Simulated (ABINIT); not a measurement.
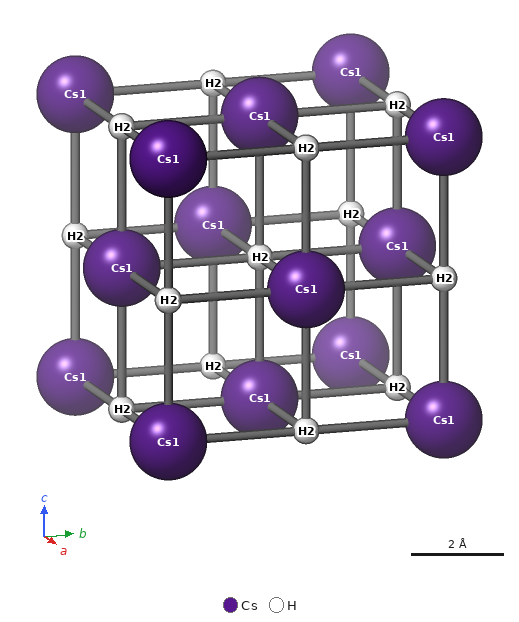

**Figure 1.** The structure (ball-and-stick view of the cell 4 times as large as that of the calculation, set on its symmetry axes, seen slightly off an axis; atoms are numbered from 1 in the order of the input). An atom can appear more than once, as a periodic image. Near neighbours in the periodic cell (some may lie outside the picture): Cs has 6 H at 3.19 Å; H has 6 Cs at 3.19 Å.

CsH: G0W0 calculation (part 1 of 3)

- system: CsH (2 atoms in the cell)
- method: Kohn-Sham DFT of a periodic cell, LDA, PseudoDojo NC SR LDA v0.4.1 standard, G0W0, no spin polarisation (ABINIT 10.8.3)

The structure derives from an entry of the Crystallography Open Database.

**What the program printed**
```
.Version 10.8.3 of ABINIT
 DATASET    1 : space group Fm -3 m (#225); Bravais cF (face-center cubic)
================================================================================
 Values of the parameters that define the memory need for DATASET  1.
     intxc =       0    ionmov =       0      iscf =       7    lmnmax =       8
     lnmax =       8     mgfft =      45  mpssoang =       4    mqgrid =    3001
     natom =       2  nloc_mem =       1    nspden =       1   nspinor =       1
    nsppol =       1      nsym =      48    n1xccc =    2501    ntypat =       2
    occopt =       1   xclevel =       1
       mpw =        3119          nfft =       91125          nkpt =           8
================================================================================
================================================================================

 DATASET    2 : space group Fm -3 m (#225); Bravais cF (face-center cubic)
================================================================================
 Values of the parameters that define the memory need for DATASET  2.
     intxc =       0    ionmov =       0      iscf =      -2    lmnmax =       8
     lnmax =       8     mgfft =      45  mpssoang =       4    mqgrid =    3001
     natom =       2  nloc_mem =       1    nspden =       1   nspinor =       1
    nsppol =       1      nsym =      48    n1xccc =    2501    ntypat =       2
    occopt =       1   xclevel =       1
       mpw =        3119          nfft =       91125          nkpt =           8
================================================================================
================================================================================

 DATASET    3 : space group Fm -3 m (#225); Bravais cF (face-center cubic)
================================================================================
 Values of the parameters that define the memory need for DATASET  3.
     intxc =       0    ionmov =       0      iscf =       7    lmnmax =       8
     lnmax =       8     mgfft =      32  mpssoang =       4    mqgrid =    3001
     natom =       2  nloc_mem =       1    nspden =       1   nspinor =       1
    nsppol =       1      nsym =      48    n1xccc =    2501    ntypat =       2
    occopt =       1   xclevel =       1
       mpw =        1476          nfft =       32768          nkpt =           8
================================================================================
================================================================================

 DATASET    4 : space group Fm -3 m (#225); Bravais cF (face-center cubic)
================================================================================
 Values of the parameters that define the memory need for DATASET  4.
     intxc =       0    ionmov =       0      iscf =       7    lmnmax =       8
     lnmax =       8     mgfft =      45  mpssoang =       4    mqgrid =    3001
     natom =       2  nloc_mem =       1    nspden =       1   nspinor =       1
    nsppol =       1      nsym =      48    n1xccc =    2501    ntypat =       2
    occopt =       1   xclevel =       1
       mpw =        3119          nfft =       91125          nkpt =           8
================================================================================
================================================================================

--------------------------------------------------------------------------------
------------- Echo of variables that govern the present computation ------------
--------------------------------------------------------------------------------
 -outvars: echo values of preprocessed input variables --------
            acell      8.5198544910E+00  8.5198544910E+00  8.5198544910E+00 Bohr
              amu      1.32905430E+02  1.00794000E+00
           diemac      6.00000000E+00
             ecut1     2.80000000E+01 Hartree
             ecut2     2.80000000E+01 Hartree
             ecut3     1.70000000E+01 Hartree
             ecut4     2.80000000E+01 Hartree
          ecuteps1     0.00000000E+00 Hartree
          ecuteps2     0.00000000E+00 Hartree
          ecuteps3     6.50000000E+00 Hartree
          ecuteps4     6.50000000E+00 Hartree
         ecutsigx1     0.00000000E+00 Hartree
         ecutsigx2     0.00000000E+00 Hartree
         ecutsigx3     0.00000000E+00 Hartree
         ecutsigx4     2.80000000E+01 Hartree
          ecutwfn1     0.00000000E+00 Hartree
          ecutwfn2     0.00000000E+00 Hartree
          ecutwfn3     1.70000000E+01 Hartree
          ecutwfn4     2.80000000E+01 Hartree
           getden1          0
           getden2          1
           getden3          0
           getden4          0
           getscr1          0
           getscr2          0
           getscr3          0
           getscr4          3
           getwfk1          0
           getwfk2          0
           getwfk3          2
           getwfk4          2
       gw_qprange1          0
       gw_qprange2          0
       gw_qprange3          0
       gw_qprange4          1
             iscf1          7
             iscf2         -2
             iscf3          7
             iscf4          7
              ixc           7
           jdtset        1    2    3    4
         kptrlatt        4    0    0      0    4    0      0    0    4
          kptrlen      3.40794180E+01
            natom           2
            nband1          5
            nband2        146
            nband3        134
            nband4        134
           nbdbuf1          0
           nbdbuf2         12
           nbdbuf3          0
           nbdbuf4          0
           ndtset           4
            ngfft1         45      45      45
            ngfft2         45      45      45
            ngfft3         32      32      32
            ngfft4         45      45      45
             nkpt           8
           npweps1          0
           npweps2          0
           npweps3        331
           npweps4        331
          npwsigx1          0
          npwsigx2          0
          npwsigx3          0
          npwsigx4       3119
            nstep1         80
            nstep2        120
            nstep3         80
            nstep4         80
             nsym          48
           ntypat           2
        optdriver1          0
        optdriver2          0
        optdriver3          3
        optdriver4          4
           prtden1          1
           prtden2          0
           prtden3          1
           prtden4          1
        prtebands           0
           prteig           0
            prtwf1          0
            prtwf2          1
            prtwf3          1
            prtwf4          1
            rprim      0.0000000000E+00  7.0710678120E-01  7.0710678120E-01
                       7.0710678120E-01  0.0000000000E+00  7.0710678120E-01
                       7.0710678120E-01  7.0710678120E-01  0.0000000000E+00
          spgroup         225
           tolvrs1     1.00000000E-12
           tolvrs2     0.00000000E+00
           tolvrs3     0.00000000E+00
           tolvrs4     0.00000000E+00
           tolwfr1     0.00000000E+00
           tolwfr2     1.00000000E-12
           tolwfr3     0.00000000E+00
           tolwfr4     0.00000000E+00
            typat      1  2
           xangst      0.0000000000E+00  0.0000000000E+00  0.0000000000E+00
                       3.1879999979E+00  3.1879999979E+00  3.1879999979E+00
            xcart      0.0000000000E+00  0.0000000000E+00  0.0000000000E+00
                       6.0244468854E+00  6.0244468854E+00  6.0244468854E+00
             xred      0.0000000000E+00  0.0000000000E+00  0.0000000000E+00
                       5.0000000000E-01  5.0000000000E-01  5.0000000000E-01
            znucl       55.00000    1.00000

================================================================================

 chkinp: Checking input parameters for consistency, jdtset=   1.

 chkinp: Checking input parameters for consistency, jdtset=   2.

 chkinp: Checking input parameters for consistency, jdtset=   3.

 chkinp: Checking input parameters for consistency, jdtset=   4.

================================================================================
== DATASET  1 ==================================================================

--- !DatasetInfo
iteration_state: {dtset: 1, }
dimensions: {natom: 2, nkpt: 8, mband: 5, nsppol: 1, nspinor: 1, nspden: 1, mpw: 3119, }
cutoff_energies: {ecut:  28.0, pawecutdg:  -1.0, }
electrons: {nelect:   1.00000000E+01, charge:   0.00000000E+00, occopt:   1.00000000E+00, tsmear:   1.00000000E-02, }
meta: {optdriver: 0, ionmov: 0, optcell: 0, iscf: 7, paral_kgb: 0, }
...

 Exchange-correlation functional for the present dataset will be:
  LDA: Perdew-Wang 92 LSD fit to Ceperley-Alder data - ixc=7
  J.P.Perdew and Y.Wang, PRB 45, 13244 (1992)

 Real(R)+Recip(G) space primitive vectors, cartesian coordinates (Bohr,Bohr^-1):
 R(1)=  0.0000000  6.0244469  6.0244469  G(1)= -0.0829952  0.0829952  0.0829952
 R(2)=  6.0244469  0.0000000  6.0244469  G(2)=  0.0829952 -0.0829952  0.0829952
 R(3)=  6.0244469  6.0244469  0.0000000  G(3)=  0.0829952  0.0829952 -0.0829952
 Unit cell volume ucvol=  4.3730207E+02 bohr^3
 Angles (23,13,12)=  6.00000000E+01  6.00000000E+01  6.00000000E+01 degrees

 getcut: wavevector=  0.0000  0.0000  0.0000  ngfft=  45  45  45
         ecut(hartree)=     28.000   => boxcut(ratio)=   2.16809

--- Pseudopotential description ------------------------------------------------
- pspini: atom type   1  psp file is ./Cs.upf
  55.00000   9.00000  201201                  znucl, zion, pspdat
12 -1012 3 -1 2328                            pspcod,pspxc,lmax,lloc,mmax
     nproj     2     2     2     2

- pspini: atom type   2  psp file is ./H.upf
   1.00000   1.00000  180309                  znucl, zion, pspdat
12 -1012 1 -1 1180                            pspcod,pspxc,lmax,lloc,mmax
     nproj     2     1     0     0

   2.20416525E+02                                ecore*ucvol(ha*bohr**3)
--------------------------------------------------------------------------------

================================================================================

--- !BeginCycle
iteration_state: {dtset: 1, }
solver: {iscf: 7, nstep: 80, nline: 4, wfoptalg: 0, }
tolerances: {tolvrs: 1.00E-12, }
...

     iter   Etot(hartree)      deltaE(h)  residm     vres2
 ETOT  1  -24.001077588327    -2.400E+01 2.226E-02 2.108E+02
 ETOT  2  -24.025640576020    -2.456E-02 1.527E-05 6.248E+00
 ETOT  3  -24.026780696487    -1.140E-03 1.174E-05 2.345E-01
 ETOT  4  -24.026798972914    -1.828E-05 5.450E-07 2.991E-04
 ETOT  5  -24.026799041417    -6.850E-08 2.205E-08 6.625E-05
 ETOT  6  -24.026799049018    -7.601E-09 1.714E-10 4.092E-07
 ETOT  7  -24.026799049126    -1.078E-10 1.305E-11 1.265E-08
 ETOT  8  -24.026799049132    -6.235E-12 1.225E-12 4.231E-09
 ETOT  9  -24.026799049134    -1.688E-12 6.079E-14 1.880E-11
 ETOT 10  -24.026799049133     1.233E-12 9.670E-15 5.757E-12
 ETOT 11  -24.026799049133    -3.197E-13 4.722E-16 2.169E-13

 At SCF step   11       vres2   =  2.17E-13 < tolvrs=  1.00E-12 =>converged.

 Cartesian components of stress tensor (hartree/bohr^3)
  sigma(1 1)=  4.39836637E-05  sigma(3 2)=  0.00000000E+00
  sigma(2 2)=  4.39836637E-05  sigma(3 1)=  0.00000000E+00
  sigma(3 3)=  4.39836637E-05  sigma(2 1)=  0.00000000E+00

--- !ResultsGS
iteration_state: {dtset: 1, }
comment   : Summary of ground state results
lattice_vectors:
- [  0.0000000,   6.0244469,   6.0244469, ]
- [  6.0244469,   0.0000000,   6.0244469, ]
- [  6.0244469,   6.0244469,   0.0000000, ]
lattice_lengths: [   8.51985,    8.51985,    8.51985, ]
lattice_angles: [ 60.000,  60.000,  60.000, ] # degrees, (23, 13, 12)
lattice_volume:   4.3730207E+02
convergence: {deltae: -3.197E-13, res2:  2.169E-13, residm:  4.722E-16, diffor: null, }
etotal    :  -2.40267990E+01
entropy   :   0.00000000E+00
fermie    :   6.43912359E-02
cartesian_stress_tensor: # hartree/bohr^3
- [  4.39836637E-05,   0.00000000E+00,   0.00000000E+00, ]
- [  0.00000000E+00,   4.39836637E-05,   0.00000000E+00, ]
- [  0.00000000E+00,   0.00000000E+00,   4.39836637E-05, ]
pressure_GPa:  -1.2940E+00
xred      :
- [  0.0000E+00,   0.0000E+00,   0.0000E+00, Cs]
- [  5.0000E-01,   5.0000E-01,   5.0000E-01,  H]
cartesian_forces: # hartree/bohr
- [ -0.00000000E+00,  -0.00000000E+00,  -0.00000000E+00, ]
- [ -0.00000000E+00,  -0.00000000E+00,  -0.00000000E+00, ]
force_length_stats: {min:   0.00000000E+00, max:   0.00000000E+00, mean:   0.00000000E+00, }
...

 Integrated electronic density in atomic spheres:
 ------------------------------------------------
 Atom  Sphere_radius  Integrated_density
    1        2.00000          4.47263181
    2        2.00000          1.08715662
================================================================================

 ----iterations are completed or convergence reached----

 Mean square residual over all n,k,spin=   60.795E-18; max=  47.218E-17
 reduced coordinates (array xred) for    2 atoms
       0.000000000000      0.000000000000      0.000000000000
       0.500000000000      0.500000000000      0.500000000000
 rms dE/dt=  0.0000E+00; max dE/dt=  0.0000E+00; dE/dt below (all hartree)
    1       0.000000000000      0.000000000000      0.000000000000
    2       0.000000000000      0.000000000000      0.000000000000
```

Timing: the ABINIT run behind this (2 atoms in its input) needed 2.5 min (wall time) on 4 MPI ranks of Arm Neoverse V2. The command was `mpirun --bind-to none -np 4 abinit run.abi > log 2>&1`. The host was shared with other jobs.
